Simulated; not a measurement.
**C₄H₂N₂: single points with varied inputs**

How do the results and run time of C₄H₂N₂ respond when the settings are drawn wide?

Computed with an electronic-structure code, Gaussian basis. Level: the settings change from run to run.

## 1. The molecule

The structure was relaxed beforehand with PBE0-D4 in a triple-zeta def2 set.

SMILES `N#C/C=C/C#N`, 8 atoms, charge 0, spin multiplicity 1.

Atoms are counted from 1 here; the program's logs count them from 0.

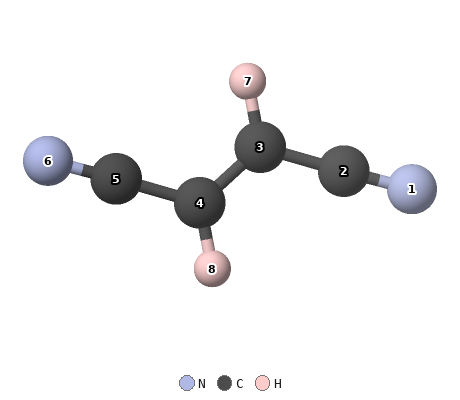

The geometry (nitrogen light blue, carbon dark grey, hydrogen pink); atoms are numbered from 1 in the order of the file.

## 2. B3LYP5/x2c-TZVPPall

This run has density fitting with def2-universal-jkfit, a grid of angular degree 47, relativity set to scalar.

File in.yaml:

```yaml
crystal:
  periodic: [false, false, false]
  atoms:
    - {symbol: N, position_ang: [1.244644, -2.464722, 1.128191]}
    - {symbol: C, position_ang: [0.953785, -1.434258, 0.703746]}
    - {symbol: C, position_ang: [0.623500, -0.156991, 0.183231]}
    - {symbol: C, position_ang: [-0.623589, 0.157086, -0.182937]}
    - {symbol: C, position_ang: [-0.953820, 1.434284, -0.703651]}
    - {symbol: N, position_ang: [-1.244396, 2.464416, -1.129098]}
    - {symbol: H, position_ang: [1.432490, 0.559726, 0.094357]}
    - {symbol: H, position_ang: [-1.432625, -0.559550, -0.093830]}
basis:
  gaussian: {orbitals: x2c-TZVPPall, fitting: {mean_field: def2-universal-jkfit}, final_grid: {core_spheres: 20, valence_spheres: 16, degree: 47}}
hamiltonian: {xc: {name: B3LYP5}, pseudopotentials: {relativity: scalar}}
output: {forces: true}
```

Run with:

```bash
dft run in.yaml --threads 4 --pin off --events-out ev --progress --plain --max-ram 10444MiB
```

The log of the run, cut to the lines that bear on the results:

```text
Functional definition: B3LYP5
  name "B3LYP5"
  cite "Stephens, Devlin, Chabalowski & Frisch, J. Phys. Chem. 98, 11623 (1994) doi:10.1021/j100096a001"
  cite "Becke, Phys. Rev. A 38, 3098 (1988) doi:10.1103/PhysRevA.38.3098"
  cite "Lee, Yang & Parr, Phys. Rev. B 37, 785 (1988) doi:10.1103/PhysRevB.37.785"
  cite "Vosko, Wilk & Nusair, Can. J. Phys. 58, 1200 (1980) doi:10.1139/p80-159"
[...]
490 factors; integrals over basis functions are off by at most 8.7e-1 eV
[...]
mean field -7160.59214700 eV, -263.1469077787 hartree, gradient 5.4e-5 eV, S^2 0.000000; 0 other end points of the search recorded, 0 dependent functions left out
[...]
reference -7160.59239098 eV, -263.1469167446 hartree; 20, 20 occupied and 194, 194 virtual orbitals, 490 factors
Total energy: -7160.59239098 eV, -263.1469167446 hartree
Relativity: scalar
Atom 0 at     1.244644    -2.464722     1.128191 Å, force     0.028856    -0.094253     0.040090 eV/Å
Atom 1 at     0.953785    -1.434258     0.703746 Å, force     0.040084    -0.013224     0.011540 eV/Å
Atom 2 at     0.623500    -0.156991     0.183231 Å, force     0.143646     0.022963     0.022284 eV/Å
Atom 3 at    -0.623589     0.157086    -0.182937 Å, force    -0.144031    -0.022457    -0.020585 eV/Å
Atom 4 at    -0.953820     1.434284    -0.703651 Å, force    -0.039494     0.012642    -0.013947 eV/Å
Atom 5 at    -1.244396     2.464416    -1.129098 Å, force    -0.029193     0.094558    -0.038695 eV/Å
Atom 6 at     1.432490     0.559726     0.094357 Å, force    -0.047616    -0.043540     0.005284 eV/Å
Atom 7 at    -1.432625    -0.559550    -0.093830 Å, force     0.047746     0.043311    -0.005971 eV/Å
Dipole moment:    -0.000100     0.000123     0.000369 e Å
```

Run time: 2.8 s. Hardware: 4 threads of Arm Neoverse V1, shared host; peak memory 0.3 GiB.

Largest force 0.147 eV/Å, dipole 0.00 D.

## 3. BLYP/aug-cc-pVDZ

Set apart from the defaults: a grid of angular degree 47, D3(BJ) dispersion.

in.yaml, as its differences from that of step 2:

```diff
@@ -12,4 +12,3 @@
 basis:
-  gaussian: {orbitals: x2c-TZVPPall, fitting: {mean_field: def2-universal-jkfit}, final_grid: {core_spheres: 20, valence_spheres: 16, degree: 47}}
-hamiltonian: {xc: {name: B3LYP5}, pseudopotentials: {relativity: scalar}}
-output: {forces: true}
+  gaussian: {orbitals: aug-cc-pVDZ, final_grid: {core_spheres: 20, valence_spheres: 16, degree: 47}}
+hamiltonian: {xc: {name: BLYP}, dispersion: d3bj}
```

Same command.

The log of the run:

```text
Functional definition: BLYP
  name "BLYP"
  cite "Becke, Phys. Rev. A 38, 3098 (1988) doi:10.1103/PhysRevA.38.3098"
  cite "Lee, Yang & Parr, Phys. Rev. B 37, 785 (1988) doi:10.1103/PhysRevB.37.785"
  parameter beta = 0.0042
  parameter a = 0.04918
  parameter b = 0.132
  parameter c = 0.2533
  parameter d = 0.349
  exchange = b88_x(beta = beta)
  correlation = lyp_c(a = a, b = b, c = c, d = d)
1480 factors; their error is unknown
mean field evaluation 1: about -7146.5379 eV, gradient 6.7e1 eV
mean field evaluation 2: about -7134.5594 eV, gradient 9.7e1 eV
mean field evaluation 4: about -7157.4462 eV, gradient 4.3e0 eV
mean field evaluation 8: about -7157.4443 eV, gradient 2.6e-1 eV
mean field evaluation 16: about -7157.4445 eV, gradient 3.1e-4 eV
mean field -7157.44445762 eV, -263.0312323273 hartree, gradient 1.3e-5 eV, S^2 0.000000; 0 other end points of the search recorded, 0 dependent functions left out
reference -7157.44489162 eV, -263.0312482765 hartree; 20, 20 occupied and 136, 136 virtual orbitals, 1480 factors
Total energy: -7157.81276380 eV, -263.0447673299 hartree
```

Wall time 2.6 s (4 threads of Arm Neoverse V1, shared host).

## 4. revPBE/x2c-TZVPPall

Set apart from the defaults: charge +1, multiplicity 2.

in.yaml, as its differences from that of step 3:

```diff
@@ -12,3 +12,5 @@
 basis:
-  gaussian: {orbitals: aug-cc-pVDZ, final_grid: {core_spheres: 20, valence_spheres: 16, degree: 47}}
-hamiltonian: {xc: {name: BLYP}, dispersion: d3bj}
+  gaussian: {orbitals: x2c-TZVPPall}
+total_charge: 1
+magnetization: {spin_polarized: true, initial_magnetization: 1}
+hamiltonian: {xc: {name: revPBE}}
```

Same command.

The log of the run:

```text
Functional definition: revPBE
  name "revPBE"
  cite "Zhang & Yang, Phys. Rev. Lett. 80, 890 (1998) doi:10.1103/PhysRevLett.80.890"
  cite "Perdew, Burke & Ernzerhof, Phys. Rev. Lett. 77, 3865 (1996) doi:10.1103/PhysRevLett.77.3865"
  parameter kappa = 1.245
  parameter beta = 0.06672455060314922
  exchange = pbe_x(kappa = kappa, mu = beta*pi^2/3)
  correlation = pbe_c(beta = beta)
1148 factors; their error is unknown
mean field evaluation 1: about -7142.1212 eV, gradient 4.8e1 eV
mean field evaluation 2: about -7138.2097 eV, gradient 5.5e1 eV
mean field evaluation 4: about -7151.9899 eV, gradient 4.3e0 eV
mean field evaluation 8: about -7152.0485 eV, gradient 3.9e-1 eV
mean field evaluation 16: about -7152.0491 eV, gradient 2.8e-3 eV
mean field evaluation 32: about -7151.9471 eV, gradient 4.2e0 eV
mean field -7152.04906188 eV, -262.8329551909 hartree, gradient 7.0e-5 eV, S^2 0.756636; 4 other end points of the search recorded, 0 dependent functions left out
reference -7152.04910884 eV, -262.8329569169 hartree; 20, 19 occupied and 194, 195 virtual orbitals, 1148 factors
Total energy: -7152.04910884 eV, -262.8329569169 hartree
Relativity: scalar
```

Wall time 5.5 s (4 threads of Arm Neoverse V1, shared host); peak memory 0.37 GiB.

⟨S²⟩ 0.757.

## 5. wB97X-V/cc-pVTZ-DK

This run has unrestricted orbitals.

in.yaml, as its differences from that of step 4:

```diff
@@ -12,5 +12,5 @@
 basis:
-  gaussian: {orbitals: x2c-TZVPPall}
-total_charge: 1
-magnetization: {spin_polarized: true, initial_magnetization: 1}
-hamiltonian: {xc: {name: revPBE}}
+  gaussian: {orbitals: cc-pVTZ-DK}
+magnetization: {spin_polarized: true, initial_magnetization: 0}
+hamiltonian: {xc: {name: wB97X-V}}
+output: {forces: true}
```

Same command.

The log of the run, cut to the lines that bear on the results:

```text
Functional definition: wB97X-V
  name "wB97X-V"
  cite "Mardirossian & Head-Gordon, Phys. Chem. Chem. Phys. 16, 9904 (2014) doi:10.1039/C3CP54374A"
  cite "Becke, J. Chem. Phys. 107, 8554 (1997) doi:10.1063/1.475007"
  cite "Vydrov & Van Voorhis, J. Chem. Phys. 133, 244103 (2010) doi:10.1063/1.3521275"
[...]
      + integral(e_c_pw_opposite_spin*poly(b97_u_opposite, cos0, cos1)) + vv10(b, c)
1136 factors; their error is unknown
252 factors; integrals over basis functions are off by at most 1.1e-5 eV
[...]
mean field -7161.85238825 eV, -263.1932207904 hartree, gradient 7.9e-5 eV, S^2 0.000000; 0 other end points of the search recorded, 0 dependent functions left out
[...]
reference -7161.85238674 eV, -263.1932207348 hartree; 20, 20 occupied and 188, 188 virtual orbitals, 1136 factors
Total energy: -7161.85238674 eV, -263.1932207348 hartree
Relativity: scalar
Atom 0 at     1.244644    -2.464722     1.128191 Å, force    -0.059732     0.175750    -0.073644 eV/Å
Atom 1 at     0.953785    -1.434258     0.703746 Å, force     0.175685    -0.682224     0.276404 eV/Å
Atom 2 at     0.623500    -0.156991     0.183231 Å, force    -0.267419     0.572920    -0.256739 eV/Å
Atom 3 at    -0.623589     0.157086    -0.182937 Å, force     0.267005    -0.572375     0.258542 eV/Å
Atom 4 at    -0.953820     1.434284    -0.703651 Å, force    -0.174997     0.681529    -0.279139 eV/Å
Atom 5 at    -1.244396     2.464416    -1.129098 Å, force     0.059318    -0.175352     0.075313 eV/Å
Atom 6 at     1.432490     0.559726     0.094357 Å, force    -0.004526     0.006463    -0.003683 eV/Å
Atom 7 at    -1.432625    -0.559550    -0.093830 Å, force     0.004666    -0.006709     0.002947 eV/Å
Dipole moment:    -0.000100     0.000124     0.000369 e Å
```

It took 10 s on 4 threads of Arm Neoverse V1, shared host; peak memory 0.74 GiB.

Largest force 0.757 eV/Å, dipole 0.00 D, ⟨S²⟩ 0.000.

## 6. B97/cc-pVDZ

Set apart from the defaults: atoms shaken by 0.15 Å, density fitting with cc-pVTZ-jkfit.

File in.yaml:

```yaml
crystal:
  periodic: [false, false, false]
  atoms:
    - {symbol: N, position_ang: [1.268374, -2.678077, 1.451137]}
    - {symbol: C, position_ang: [0.920861, -1.534001, 0.741293]}
    - {symbol: C, position_ang: [0.565620, -0.114336, -0.118407]}
    - {symbol: C, position_ang: [-0.527442, 0.291374, 0.190607]}
    - {symbol: C, position_ang: [-0.769911, 1.535825, -0.520686]}
    - {symbol: N, position_ang: [-1.175381, 2.430111, -1.308161]}
    - {symbol: H, position_ang: [1.486607, 0.362186, 0.035984]}
    - {symbol: H, position_ang: [-1.755224, -0.767077, -0.088019]}
basis:
  gaussian: {orbitals: cc-pVDZ, fitting: {mean_field: cc-pVTZ-jkfit}}
hamiltonian: {xc: {name: B97}}
output: {forces: true}
```

The command is unchanged.

The log of the run, cut to the lines that bear on the results:

```text
Functional definition: B97
  name "B97"
  cite "Becke, J. Chem. Phys. 107, 8554 (1997) doi:10.1063/1.475007"
[...]
      + integral(e_c_pw_opposite_spin*poly(b97_u_opposite, cos0, cos1, cos2))
534 factors; integrals over basis functions are off by at most 5.4e-2 eV
[...]
mean field -7149.10462548 eV, -262.7247491494 hartree, gradient 1.8e-5 eV, S^2 0.000000; 0 other end points of the search recorded, 0 dependent functions left out
[...]
reference -7149.10464206 eV, -262.7247497585 hartree; 20, 20 occupied and 74, 74 virtual orbitals, 534 factors
Total energy: -7149.10464206 eV, -262.7247497585 hartree
Atom 0 at     1.268374    -2.678077     1.451137 Å, force    -3.284321    10.829798    -6.674289 eV/Å
Atom 1 at     0.920861    -1.534001     0.741293 Å, force     2.707178    -8.863356     4.268474 eV/Å
Atom 2 at     0.565620    -0.114336    -0.118407 Å, force    11.189936    -9.367838     3.186421 eV/Å
Atom 3 at    -0.527442     0.291374     0.190607 Å, force   -14.107180     2.621753    -1.859200 eV/Å
Atom 4 at    -0.769911     1.535825    -0.520686 Å, force    -4.093124     5.687221    -4.384426 eV/Å
Atom 5 at    -1.175381     2.430111    -1.308161 Å, force     2.773889    -5.377193     5.110604 eV/Å
Atom 6 at     1.486607     0.362186     0.035984 Å, force     1.639503     1.504471    -1.076296 eV/Å
Atom 7 at    -1.755224    -0.767077    -0.088019 Å, force     3.174120     2.965142     1.428713 eV/Å
Dipole moment:    -0.050119     0.099228    -0.071584 e Å
```

Wall time 1.6 s (4 threads of Arm Neoverse V1, shared host).

Largest force 14.937 eV/Å, dipole 0.64 D.

## 7. BLYP/ANO-RCC-VTZP

Options: atoms shaken by 0.15 Å, D4 dispersion.

File in.yaml:

```yaml
crystal:
  periodic: [false, false, false]
  atoms:
    - {symbol: N, position_ang: [1.367132, -2.310669, 1.240912]}
    - {symbol: C, position_ang: [0.606537, -1.499543, 0.593805]}
    - {symbol: C, position_ang: [0.747763, -0.111398, 0.173649]}
    - {symbol: C, position_ang: [-0.613316, 0.148542, -0.377380]}
    - {symbol: C, position_ang: [-0.812611, 1.396005, -0.688885]}
    - {symbol: N, position_ang: [-1.162857, 2.377251, -1.054660]}
    - {symbol: H, position_ang: [1.408094, 0.760622, 0.277727]}
    - {symbol: H, position_ang: [-1.629372, -0.499919, -0.176159]}
basis:
  gaussian: {orbitals: ANO-RCC-VTZP}
hamiltonian: {xc: {name: BLYP}, dispersion: d4}
output: {forces: true}
```

Launched as before.

The log of the run, cut to the lines that bear on the results:

```text
Functional definition: BLYP
  name "BLYP"
  cite "Becke, Phys. Rev. A 38, 3098 (1988) doi:10.1103/PhysRevA.38.3098"
  cite "Lee, Yang & Parr, Phys. Rev. B 37, 785 (1988) doi:10.1103/PhysRevB.37.785"
[...]
1396 factors; their error is unknown
[...]
mean field -7159.81338147 eV, -263.1182886733 hartree, gradient 1.1e-5 eV, S^2 0.000000; 0 other end points of the search recorded, 0 dependent functions left out
[...]
reference -7159.81376460 eV, -263.1183027529 hartree; 20, 20 occupied and 188, 188 virtual orbitals, 1396 factors
Total energy: -7160.17517135 eV, -263.1315842060 hartree
Relativity: scalar
Atom 0 at     1.367132    -2.310669     1.240912 Å, force    -5.127719     3.670521    -3.709473 eV/Å
Atom 1 at     0.606537    -1.499543     0.593805 Å, force     8.448247    -3.061608     4.829340 eV/Å
Atom 2 at     0.747763    -0.111398     0.173649 Å, force    -7.207205    -1.708537    -1.924712 eV/Å
Atom 3 at    -0.613316     0.148542    -0.377380 Å, force     2.590552    -4.511107     3.732538 eV/Å
Atom 4 at    -0.812611     1.396005    -0.688885 Å, force     0.304238    -2.506413     0.478086 eV/Å
Atom 5 at    -1.162857     2.377251    -1.054660 Å, force    -2.376038     8.208961    -2.731682 eV/Å
Atom 6 at     1.408094     0.760622     0.277727 Å, force     0.445733    -1.076120     0.103367 eV/Å
Atom 7 at    -1.629372    -0.499919    -0.176159 Å, force     2.922192     0.984303    -0.777464 eV/Å
Dipole moment:    -0.018899    -0.038683     0.015272 e Å
```

Wall time 4.6 s (4 threads of Arm Neoverse V1, shared host); peak memory 0.35 GiB.

Largest force 10.201 eV/Å, dipole 0.22 D.

## 8. PBE0-DH/def2-TZVP

This run has charge -1, multiplicity 2, atoms shaken by 0.08 Å, finite nuclei, the search for lower states set to light.

File in.yaml:

```yaml
crystal:
  periodic: [false, false, false]
  atoms:
    - {symbol: N, position_ang: [1.192626, -2.464232, 1.062590]}
    - {symbol: C, position_ang: [0.917762, -1.371949, 0.728521]}
    - {symbol: C, position_ang: [0.624300, -0.191080, 0.103375]}
    - {symbol: C, position_ang: [-0.639059, 0.087274, -0.262041]}
    - {symbol: C, position_ang: [-0.966366, 1.423591, -0.777597]}
    - {symbol: N, position_ang: [-1.381919, 2.550678, -1.103783]}
    - {symbol: H, position_ang: [1.426273, 0.525645, 0.157675]}
    - {symbol: H, position_ang: [-1.393411, -0.485274, -0.159022]}
basis:
  gaussian: {orbitals: def2-TZVP, nuclear_model: gaussian}
total_charge: -1
magnetization: {spin_polarized: true, initial_magnetization: 1}
hamiltonian: {xc: {name: PBE0-DH}}
scf: {lower_state_search: light}
```

Launched as before.

The log of the run, cut to the lines that bear on the results:

```text
Functional definition: PBE0-DH
  name "PBE0-DH"
  cite "Brémond & Adamo, J. Chem. Phys. 135, 024106 (2011) doi:10.1063/1.3604569"
  cite "Perdew, Burke & Ernzerhof, Phys. Rev. Lett. 77, 3865 (1996) doi:10.1103/PhysRevLett.77.3865"
[...]
1285 factors; integrals over basis functions are off by at most 1.0e-3 eV
[...]
mean field -7148.50188056 eV, -262.7025986820 hartree, gradient 7.1e-6 eV, S^2 0.779373; 0 other end points of the search recorded, 0 dependent functions left out
6 core orbitals not correlated: weight in the atoms' cores, before any rotation towards them, 1.000 or more for the frozen orbitals, at most 0.000 for the correlated occupied ones
reference -7148.50189711 eV, -262.7025992902 hartree; 15, 14 occupied and 177, 178 virtual orbitals, 1285 factors
second order -34.05185245 eV of doubles, -0.00000000 eV of singles
Total energy: -7152.75837867 eV, -262.8590221023 hartree
```

Run time: 6 s. Hardware: 4 threads of Arm Neoverse V1, shared host; peak memory 0.55 GiB.

⟨S²⟩ 0.779.

## 9. r2SCANh/ANO-RCC-VTZP

Options: atoms shaken by 0.15 Å, D3(BJ) dispersion, relativity set to scalar.

File in.yaml:

```yaml
crystal:
  periodic: [false, false, false]
  atoms:
    - {symbol: N, position_ang: [1.329839, -2.673584, 0.991477]}
    - {symbol: C, position_ang: [0.933234, -1.727702, 0.528901]}
    - {symbol: C, position_ang: [0.707348, -0.345891, 0.324456]}
    - {symbol: C, position_ang: [-0.467244, 0.322217, -0.118629]}
    - {symbol: C, position_ang: [-1.162954, 1.416142, -0.952385]}
    - {symbol: N, position_ang: [-1.213364, 2.653869, -1.278722]}
    - {symbol: H, position_ang: [1.361391, 0.529127, 0.139210]}
    - {symbol: H, position_ang: [-1.440174, -0.470631, -0.156026]}
basis:
  gaussian: {orbitals: ANO-RCC-VTZP}
hamiltonian: {xc: {name: r2SCANh}, dispersion: d3bj, pseudopotentials: {relativity: scalar}}
output: {forces: true}
```

Same command.

The log of the run, cut to the lines that bear on the results:

```text
Warning: the engine holds no damping parameters fitted to this dispersion correction and functional, so the run takes those fitted to r2scanh beside the three-body term, which d3bj leaves out (hamiltonian.dispersion, under Limitations)
Functional definition: r2SCANh
  name "r2SCANh"
  cite "Bursch, Neugebauer, Ehlert & Grimme, J. Chem. Phys. 156, 134105 (2022) doi:10.1063/5.0086040"
  cite "Furness, Kaplan, Ning, Perdew & Sun, J. Phys. Chem. Lett. 11, 8208 (2020) doi:10.1021/acs.jpclett.0c02405"
  cite "Furness, Kaplan, Ning, Perdew & Sun, J. Phys. Chem. Lett. 11, 9248 (2020) doi:10.1021/acs.jpclett.0c03077"
  parent r2scan
[...]
1396 factors; their error is unknown
[...]
mean field -7156.22234687 eV, -262.9863205858 hartree, gradient 1.8e-5 eV, S^2 0.000000; 0 other end points of the search recorded, 0 dependent functions left out
[...]
reference -7156.22236331 eV, -262.9863211900 hartree; 20, 20 occupied and 188, 188 virtual orbitals, 1396 factors
Total energy: -7156.27096214 eV, -262.9881071639 hartree
Relativity: scalar
Atom 0 at     1.329839    -2.673584     0.991477 Å, force     1.087656    -3.788436     1.030900 eV/Å
Atom 1 at     0.933234    -1.727702     0.528901 Å, force    -0.968496     4.969804    -0.192215 eV/Å
Atom 2 at     0.707348    -0.345891     0.324456 Å, force    -2.650232     5.141495    -3.284040 eV/Å
Atom 3 at    -0.467244     0.322217    -0.118629 Å, force    -5.490605    -5.120506    -1.620563 eV/Å
Atom 4 at    -1.162954     1.416142    -0.952385 Å, force     4.258267     8.080041     0.904547 eV/Å
Atom 5 at    -1.213364     2.653869    -1.278722 Å, force    -0.447385    -9.089743     1.848681 eV/Å
Atom 6 at     1.361391     0.529127     0.139210 Å, force     1.694594    -1.810031     0.812858 eV/Å
Atom 7 at    -1.440174    -0.470631    -0.156026 Å, force     2.516200     1.617376     0.499832 eV/Å
Dipole moment:     0.004779     0.060490     0.000974 e Å
```

Run time: 9 s. Hardware: 4 threads of Arm Neoverse V1, shared host; peak memory 0.69 GiB.

Largest force 9.287 eV/Å, dipole 0.29 D.

## 10. wB97M-V/6-31G

Options: atoms shaken by 0.08 Å, a point charge of 1.00 e beside it.

File in.yaml:

```yaml
crystal:
  periodic: [false, false, false]
  atoms:
    - {symbol: N, position_ang: [1.304977, -2.390706, 1.106937]}
    - {symbol: C, position_ang: [0.934422, -1.350990, 0.805372]}
    - {symbol: C, position_ang: [0.610825, -0.246769, 0.134699]}
    - {symbol: C, position_ang: [-0.801037, 0.215939, -0.235949]}
    - {symbol: C, position_ang: [-0.850347, 1.297330, -0.650442]}
    - {symbol: N, position_ang: [-1.394084, 2.326280, -1.100166]}
    - {symbol: H, position_ang: [1.518940, 0.445026, 0.084616]}
    - {symbol: H, position_ang: [-1.424570, -0.434409, 0.061779]}
basis:
  gaussian: {orbitals: 6-31G, point_charges: [{charge: 1.00, position_ang: [5.691, -0.997, -0.668]}]}
hamiltonian: {xc: {name: wB97M-V}}
```

Launched as before.

The log of the run, cut to the lines that bear on the results:

```text
Functional definition: wB97M-V
  name "wB97M-V"
  cite "Mardirossian & Head-Gordon, J. Chem. Phys. 144, 214110 (2016) doi:10.1063/1.4952647"
  cite "Becke, J. Chem. Phys. 107, 8554 (1997) doi:10.1063/1.475007"
  cite "Vydrov & Van Voorhis, J. Chem. Phys. 133, 244103 (2010) doi:10.1063/1.3521275"
  # Of w^i u^j: cxij and so on, Table III.
[...]
  gx(w, u) = 1 - cx + cx01*u + cx10*w
  gss(w, u) = css00 + css04*u^4 + css10*w + css20*w^2 + css43*w^4*u^3
  gos(w, u) = cos00 + cos10*w + (cos20 + cos21*u)*w^2 + (cos60 + cos61*u)*w^6
[...]
      + integral(e_c_pw_mod_opposite_spin*gos(b97_w_opposite, b97_u_opposite)) + vv10(b, c)
836 factors; integrals over basis functions are off by at most 2.2e-4 eV
256 factors; integrals over basis functions are off by at most 3.5e-6 eV
[...]
mean field -7149.31061611 eV, -262.7323191654 hartree, gradient 4.7e-5 eV, S^2 0.000000; 0 other end points of the search recorded, 0 dependent functions left out
reference -7149.31064126 eV, -262.7323200894 hartree; 20, 20 occupied and 38, 38 virtual orbitals, 836 factors
Total energy: -7149.31064126 eV, -262.7323200894 hartree
```

Wall time 2.8 s (4 threads of Arm Neoverse V1, shared host).

## 11. The runs in one table

| level | charge | multiplicity | geometry | functions | energy (eV) | time |
| --- | --- | --- | --- | --- | --- | --- |
| B3LYP5/x2c-TZVPPall | 0 | 1 | relaxed | 214 | -7160.592 | 2.8 s |
| BLYP/aug-cc-pVDZ | 0 | 1 | relaxed | 156 | -7157.813 | 2.6 s |
| revPBE/x2c-TZVPPall | 1 | 2 | relaxed | 214 | -7152.049 | 5.5 s |
| wB97X-V/cc-pVTZ-DK | 0 | 1 | relaxed | 208 | -7161.852 | 10 s |
| B97/cc-pVDZ | 0 | 1 | shaken | 94 | -7149.105 | 1.6 s |
| BLYP/ANO-RCC-VTZP | 0 | 1 | shaken | 208 | -7160.175 | 4.6 s |
| PBE0-DH/def2-TZVP | -1 | 2 | shaken | 198 | -7152.758 | 6 s |
| r2SCANh/ANO-RCC-VTZP | 0 | 1 | shaken | 208 | -7156.271 | 9 s |
| wB97M-V/6-31G | 0 | 1 | shaken, point charge | 58 | -7149.311 | 2.8 s |

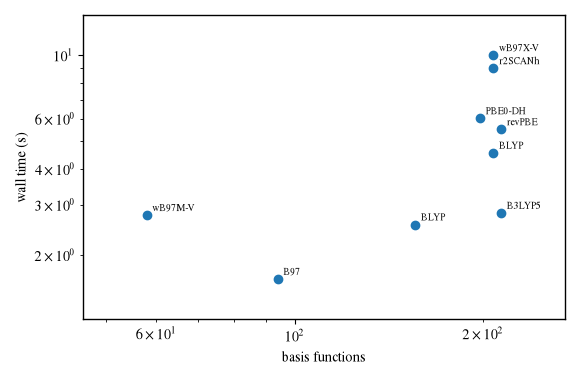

Wall time against the number of basis functions (shared host).

## 12. Results

| quantity | value |
| --- | --- |
| runs | 9 |
| quickest | B97/cc-pVDZ, 1.6 s |
| slowest | wB97X-V/cc-pVTZ-DK, 10 s |
| spread of total energies, same state and geometry | 4.0 eV |
| dipole, same state and geometry | 0.00 to 0.00 D |

wB97X-V/cc-pVTZ-DK took 6 times as long as B97/cc-pVDZ. The jobs differ in tasks and options as well as level. The totals spread over 4 eV; they can't be compared across methods or bases. At the PBE0-D4/def2-TZVP geometry and in the same state, runs without warnings or point charges leave forces up to 0.76 eV/Å (wB97X-V/cc-pVTZ-DK), against 14.9 eV/Å where the atoms were moved.
